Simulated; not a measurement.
## Single-point calculation, with input and output: ScCo (part 1 of 2)

- system: ScCo (Pm-3m, 4 atoms in the cell)
- method: DFT, PBEsol, PAW with the program's default frozen-core files, scalar-relativistic, spin-polarised

The structure derives from an entry of the Crystallography Open Database. It belongs to a series of runs on one base structure; here: parallel moments, PAW files.

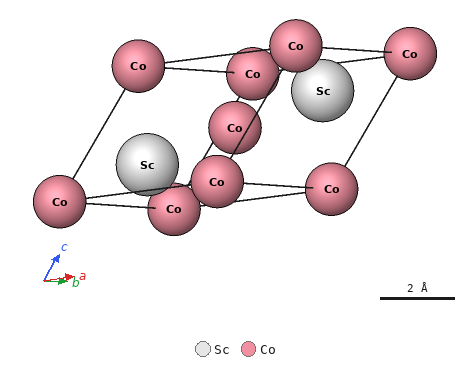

Fig. 1: The structure (spheres-only view of the reduced cell, seen at an oblique angle).

### Key numbers

- outcome: converged
- space group (tolerance 0.01 Å): Pm-3m (221)
- electrons treated: 56
- free energy: −14410.0698 eV
- Fermi energy: 13.653 eV
- net moment of the cell: 0.26 μB
- integrated absolute moment: 0.84 μB
- pressure: −7.99 GPa
- largest force (length of the vector): under 0.001 eV/Å
- hardware: 2 threads of Intel Xeon @ 2.50GHz (Skylake/Cascade Lake), 12 GiB of memory available, shared host
- wall time: 12 s (CPU time 21 s)
- peak memory: 0.48 GiB

### Remarks

The cell is under a tension of 8.0 GPa at this level, so it is not at its equilibrium volume.

### The input
```yaml
crystal:
  lattice:
    - [3.145, 3.145, 0.0]
    - [3.145, 0.0, 3.145]
    - [3.145, 0.0, -3.145]
  atoms:
    - { symbol: Sc, position: [0.5, 0.25, 0.75] }
    - { symbol: Sc, position: [0.5, 0.75, 0.25] }
    - { symbol: Co, position: [0.0, 0.0, 0.0], spin: 2.0 }
    - { symbol: Co, position: [0.0, 0.5, 0.5], spin: 2.0 }
magnetization:
  spin_polarized: true
kpoints:
  mp_grid: { grid: [8, 8, 8] }
scf:
  occupations: { method: fermi_dirac, width: 0.05 }
  lower_state_search: "off"
hamiltonian:
  xc: pbesol
  pseudopotentials: { kind: paw }
output:
  forces: true
  stress: true
  eigenvalues: true
  populations: true
  write_density: true
  write_potential: true
  elf: true
  volumetric_format: npy
```

Launched with:
```bash
dft run input.yaml --threads 2 --pin off --max-ram 6144MiB --backend cpu --events-out ev --progress --plain --runs-dir out
```

### The program's output
```
Engine: dft, x86_64-unknown-linux-gnu
Pseudopotentials: kind: paw
Pseudopotential: Sc, paw, valence charge 11, recommended cutoff 420 eV (normal), Sc.paw
Pseudopotential: Co, paw, valence charge 17, recommended cutoff 420 eV (normal), Co.paw
Functional definition: PBEsol
  exchange = pbesol_x
  correlation = pbesol_c
Crystal: 4 atoms, lattice volume = 62.215 Å³
Basis set: ecut = 420 eV, 1243 PW (Γ), exchange–correlation on 60×60×60 points (8 copies of the dense FFT grid, shifted against one another)
Bands: 36, of which v1, the nominal top of the filled ones, is band 28 counted from 1 (27 counted from 0)
Symmetry: 96 space group operations
Space group: Pm-3m (ITA 221), of the structure as read, at distance tolerance 4.0e-5 Å
Magnetic group: BNS 221.92 (UNI 1594), of the structure as read, at distance tolerance 4.0e-5 Å
k-points: 29 of 512
Non-local potential: Sc, projectors of the file, l = 0: 3, l = 1: 2, l = 2: 3, l = 3: 1
Non-local potential: Co, projectors of the file, l = 0: 3, l = 1: 2, l = 2: 3, l = 3: 1
PAW form: soft (Blöchl's): semilocal exchange-correlation on the pseudo side does not see the compensation charge
PAW frozen core: Sc, regenerated for the run's functional, and the local potential with it (the file was generated under x = pbe(κ = 0.804, μ = 0.2195149727645171), c = pbe(β = 0.06672455060314922))
PAW frozen core: Co, regenerated for the run's functional, and the local potential with it (the file was generated under x = pbe(κ = 0.804, μ = 0.2195149727645171), c = pbe(β = 0.06672455060314922))
PAW one-centre angular grid: Sc, 590 points (default); XC on 64 Gauss nodes
PAW one-centre angular grid: Co, 590 points (default); XC on 64 Gauss nodes
Initial density: superposition of atomic densities (chi_scale 0.1, normalization cell)
Starting moments: Σ|m| = 4 μB on 2 of 4 sites
Initial wavefunctions: pseudopotential atomic-orbital guess
Functional: x = pbesol(κ = 0.804, μ = 0.12345679012345678), c = pbesol(β = 0.046)
SCF iter   1: F=—  HF=-14410.897215 eV  |F-HF|=—  |Δ(HF+E_count)|=         —  Δρ=1.65e-1 (↑4.20e-2 ↓1.65e-1)  dr2=1.59e1  dr2_m=4.98e0  M=0.832 μB ∫|m|=1.915 μB  β_m=0.30  ethr=3.10e-3  ⟨swp⟩=4.2  Hψ=6504  notcnv=0
preconditioner: auto → Kerker (q_TF=auto, 2.681 Å⁻¹)  [metal: Δε(μ)=0.009 eV  Ē_g=12.681 eV  σ=0.050 eV  W_gap=0.04  n_scr=14 (ndim 8)  ℏωp=28.2 eV  f_vac=0.000  D(μ)=1.85/eV (n_scr^D=14)]
spin=Collinear: Kerker preconditioning applied to the charge; magnetization (m = ρ↑ − ρ↓) channel mixes plain (no charge-response kernel on spin).
SCF iter   2: F=—  HF=-14410.727947 eV  |F-HF|=—  |Δ(HF+E_count)|=   1.69e-1  Δρ=1.19e-1 (↑1.19e-1 ↓5.51e-2)  dr2=9.90e0  dr2_m=8.35e-1  M=1.273 μB ∫|m|=2.872 μB  β_m=0.30  ethr=3.10e-3  ⟨swp⟩=3.1  Hψ=4555  notcnv=0  defer=84
SCF iter   3: F=—  HF=-14410.105696 eV  |F-HF|=—  |Δ(HF+E_count)|=   6.22e-1  Δρ=6.55e-2 (↑4.14e-2 ↓6.55e-2)  dr2=1.85e0  dr2_m=1.45e0  M=0.734 μB ∫|m|=2.242 μB  β_m=0.30  ethr=3.10e-3  ⟨swp⟩=2.1  Hψ=3551  notcnv=0  defer=74
SCF iter   4: F=—  HF=-14410.143010 eV  |F-HF|=—  |Δ(HF+E_count)|=   3.73e-2  Δρ=6.07e-2 (↑6.07e-2 ↓2.89e-2)  dr2=4.15e0  dr2_m=2.90e-1  M=0.865 μB ∫|m|=2.741 μB  β_m=0.30  ethr=3.10e-3  ⟨swp⟩=2.7  Hψ=3717  notcnv=0  defer=76
SCF iter   5: F=—  HF=-14409.954806 eV  |F-HF|=—  |Δ(HF+E_count)|=   1.88e-1  Δρ=3.69e-2 (↑2.59e-2 ↓3.69e-2)  dr2=1.49e-1  dr2_m=5.53e-1  M=0.585 μB ∫|m|=2.289 μB  β_m=0.30  ethr=3.10e-3  ⟨swp⟩=2.1  Hψ=2968  notcnv=0  defer=74
SCF iter   6: F=—  HF=-14410.005022 eV  |F-HF|=—  |Δ(HF+E_count)|=   5.02e-2  Δρ=3.20e-2 (↑3.20e-2 ↓1.30e-2)  dr2=3.14e-1  dr2_m=2.71e-1  M=0.563 μB ∫|m|=2.326 μB  β_m=0.30  ethr=2.67e-4  ⟨swp⟩=2.2  Hψ=3287  notcnv=0  defer=73
SCF iter   7: F=—  HF=-14410.006911 eV  |F-HF|=—  |Δ(HF+E_count)|=   1.89e-3  Δρ=2.13e-2 (↑1.90e-2 ↓2.13e-2)  dr2=2.79e-3  dr2_m=2.31e-1  M=0.495 μB ∫|m|=2.182 μB  β_m=0.30  ethr=2.67e-4  ⟨swp⟩=2.0  Hψ=2859  notcnv=0  defer=73
SCF iter   8: F=—  HF=-14410.023209 eV  |F-HF|=—  |Δ(HF+E_count)|=   1.63e-2  Δρ=1.80e-2 (↑1.55e-2 ↓1.80e-2)  dr2=3.73e-3  dr2_m=1.60e-1  M=0.463 μB ∫|m|=2.106 μB  β_m=0.30  ethr=4.98e-6  ⟨swp⟩=1.9  Hψ=2604  notcnv=0  defer=73
SCF iter   9: F=—  HF=-14410.033660 eV  |F-HF|=—  |Δ(HF+E_count)|=   1.05e-2  Δρ=1.42e-2 (↑1.36e-2 ↓1.42e-2)  dr2=2.27e-4  dr2_m=1.10e-1  M=0.441 μB ∫|m|=2.041 μB  β_m=0.30  ethr=4.98e-6  ⟨swp⟩=2.0  Hψ=2785  notcnv=0  defer=74
SCF iter  10: F=—  HF=-14410.040661 eV  |F-HF|=—  |Δ(HF+E_count)|=   7.00e-3  Δρ=1.23e-2 (↑1.13e-2 ↓1.23e-2)  dr2=6.86e-4  dr2_m=7.94e-2  M=0.424 μB ∫|m|=1.975 μB  β_m=0.30  ethr=4.06e-7  ⟨swp⟩=2.0  Hψ=3539  notcnv=0  defer=74
Mixer restart at iter 10: flushing history
spin-set hold released at iteration 10 (site moments contracting): the magnetisation degrees of freedom join the quasi-Newton model from the next iteration; the mixer history was flushed
SCF iter  11: F=—  HF=-14410.045555 eV  |F-HF|=—  |Δ(HF+E_count)|=   4.89e-3  Δρ=1.05e-2 (↑1.05e-2 ↓9.75e-3)  dr2=1.92e-4  dr2_m=5.83e-2  M=0.410 μB ∫|m|=1.916 μB  β_m=0.43  ethr=4.06e-7  ⟨swp⟩=2.0  Hψ=3138  notcnv=0  defer=74
SCF iter  12: F=—  HF=-14410.071519 eV  |F-HF|=—  |Δ(HF+E_count)|=   2.60e-2  Δρ=1.70e-2 (↑5.40e-3 ↓1.70e-2)  dr2=2.36e-1  dr2_m=1.93e-2  M=0.368 μB ∫|m|=1.658 μB  β_m=0.19  ethr=3.42e-7  ⟨swp⟩=3.0  Hψ=4478  notcnv=0  defer=76  recentre
SCF iter  13: F=—  HF=-14410.056040 eV  |F-HF|=—  |Δ(HF+E_count)|=   1.55e-2  Δρ=6.57e-3 (↑6.57e-3 ↓5.49e-3)  dr2=4.43e-4  dr2_m=2.07e-2  M=0.369 μB ∫|m|=1.712 μB  β_m=0.70  ethr=3.42e-7  ⟨swp⟩=3.0  Hψ=4896  notcnv=0  defer=74
SCF iter  14: F=—  HF=-14410.065733 eV  |F-HF|=—  |Δ(HF+E_count)|=   9.69e-3  Δρ=2.43e-3 (↑2.43e-3 ↓1.05e-3)  dr2=1.15e-3  dr2_m=1.65e-3  M=0.318 μB ∫|m|=1.339 μB  β_m=0.85  ethr=3.42e-7  ⟨swp⟩=3.0  Hψ=4680  notcnv=0  defer=74
SCF iter  15: F=—  HF=-14410.069591 eV  |F-HF|=—  |Δ(HF+E_count)|=   3.86e-3  Δρ=7.29e-4 (↑1.45e-4 ↓7.29e-4)  dr2=1.94e-4  dr2_m=9.59e-5  M=0.284 μB ∫|m|=0.975 μB  β_m=0.93  ethr=3.42e-7  ⟨swp⟩=3.0  Hψ=4436  notcnv=0  defer=75
SCF iter  16: F=—  HF=-14410.069750 eV  |F-HF|=—  |Δ(HF+E_count)|=   1.59e-4  Δρ=7.75e-4 (↑3.52e-4 ↓7.75e-4)  dr2=5.90e-4  dr2_m=2.78e-5  M=0.274 μB ∫|m|=0.914 μB  β_m=0.96  ethr=3.42e-7  ⟨swp⟩=2.0  Hψ=2757  notcnv=0  defer=76
SCF iter  17: F=—  HF=-14410.069763 eV  |F-HF|=—  |Δ(HF+E_count)|=   1.30e-5  Δρ=2.16e-4 (↑2.16e-4 ↓6.80e-5)  dr2=3.70e-5  dr2_m=3.89e-6  M=0.265 μB ∫|m|=0.867 μB  β_m=0.98  ethr=3.42e-7  ⟨swp⟩=2.0  Hψ=2476  notcnv=0  defer=76
SCF iter  18: F=—  HF=-14410.069770 eV  |F-HF|=—  |Δ(HF+E_count)|=   7.19e-6  Δρ=1.20e-4 (↑1.20e-4 ↓5.35e-5)  dr2=1.40e-5  dr2_m=8.57e-7  M=0.262 μB ∫|m|=0.853 μB  β_m=0.99  ethr=6.61e-8  ⟨swp⟩=2.0  Hψ=2479  notcnv=0  defer=76
SCF iter  19: F=—  HF=-14410.069771 eV  |F-HF|=—  |Δ(HF+E_count)|=   1.00e-6  Δρ=1.93e-5 (↑1.36e-5 ↓1.93e-5)  dr2=5.22e-7  dr2_m=1.54e-8  M=0.259 μB ∫|m|=0.839 μB  β_m=1.00  ethr=2.51e-8  ⟨swp⟩=2.0  Hψ=2632  notcnv=0  defer=76
iter 20 did not close the SCF: its close was put off for a magnetic moment that had not settled (scf_convergence_deferred on its scf_iter line)
SCF iter  20: F=-14410.069771 eV  HF=-14410.069771 eV  |F-HF|=5.25e-8  |Δ(HF+E_count)|=   1.00e-8  Δρ=9.03e-6 (↑9.03e-6 ↓2.47e-6)  dr2=5.60e-8  dr2_m=6.46e-9  M=0.258 μB ∫|m|=0.837 μB  β_m=0.89  ethr=1.79e-10  ⟨swp⟩=10.0  Hψ=12895  notcnv=0
iter 21 did not close the SCF: its close was put off for a magnetic moment that had not settled (scf_convergence_deferred on its scf_iter line)
SCF iter  21: F=-14410.069771 eV  HF=-14410.069771 eV  |F-HF|=7.13e-10  |Δ(HF+E_count)|=   2.65e-9  Δρ=3.02e-6 (↑3.02e-6 ↓2.70e-6)  dr2=1.00e-10  dr2_m=4.65e-9  M=0.258 μB ∫|m|=0.838 μB  β_m=0.94  ethr=9.99e-11  ⟨swp⟩=5.0  Hψ=10151  notcnv=0
SCF iter  22: F=-14410.069771 eV  HF=-14410.069771 eV  |F-HF|=3.27e-11  |Δ(HF+E_count)|=   8.80e-9  Δρ=2.03e-7 (↑1.31e-7 ↓2.03e-7)  dr2=5.10e-11  dr2_m=1.34e-12  M=0.259 μB ∫|m|=0.839 μB  ethr=1.00e-12  ⟨swp⟩=4.0  Hψ=11012  notcnv=0
SCF 1 converged in 22 iterations: F = -14410.069771 eV  dr2 = 5.10e-11
  greatest PAW one-centre occupation: 1.001 electrons in one spin orbital (limit 2), on the Co atom at site 3 (counted from 0), in its partial waves of l = 1
```

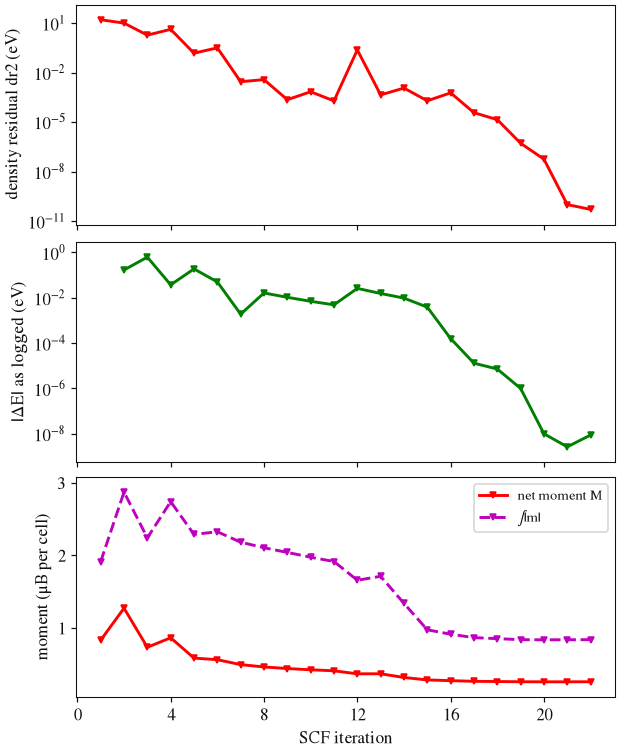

Fig. 2: Convergence of the self-consistent field: density residual dr2, size of the energy change and magnetic moment against the SCF iteration. The residual falls unevenly and jumps up by a factor of two or more 6 times on the way down. The net moment goes from 0.8 to 0.3 μB per cell.

```
SCF converged after 22 iterations
Magnetization: 0.2586 μB (28.1293 up, 27.8707 down)
Absolute magnetization: 0.8388 μB (∫|ρ↑−ρ↓|, with the PAW one-centre terms)
Spin contamination: 0.0422 ħ² per cell (⟨S²⟩ above its minimum at these occupations)
Per-site moments (μB) at R_I (Å): [(-0.06621460701590272, 1.1235055816470996), (-0.06621460701590273, 1.1235055816470996), (0.26882191078737006, 1.1235055816470996), (0.26882191078737, 1.1235055816470996)]
Free energy (F): -14410.069771 eV
Harris-Foulkes:  -14410.069771 eV  (|F-HF|=3.27e-11)
Internal energy: -14410.054243 eV  (E = F + TS)
E sigma→0 (E₀):  -14410.062007 eV
Entropy (-TS):   -0.015529 eV (-3.882 meV/atom)
Fermi energy:    13.652649 eV
```
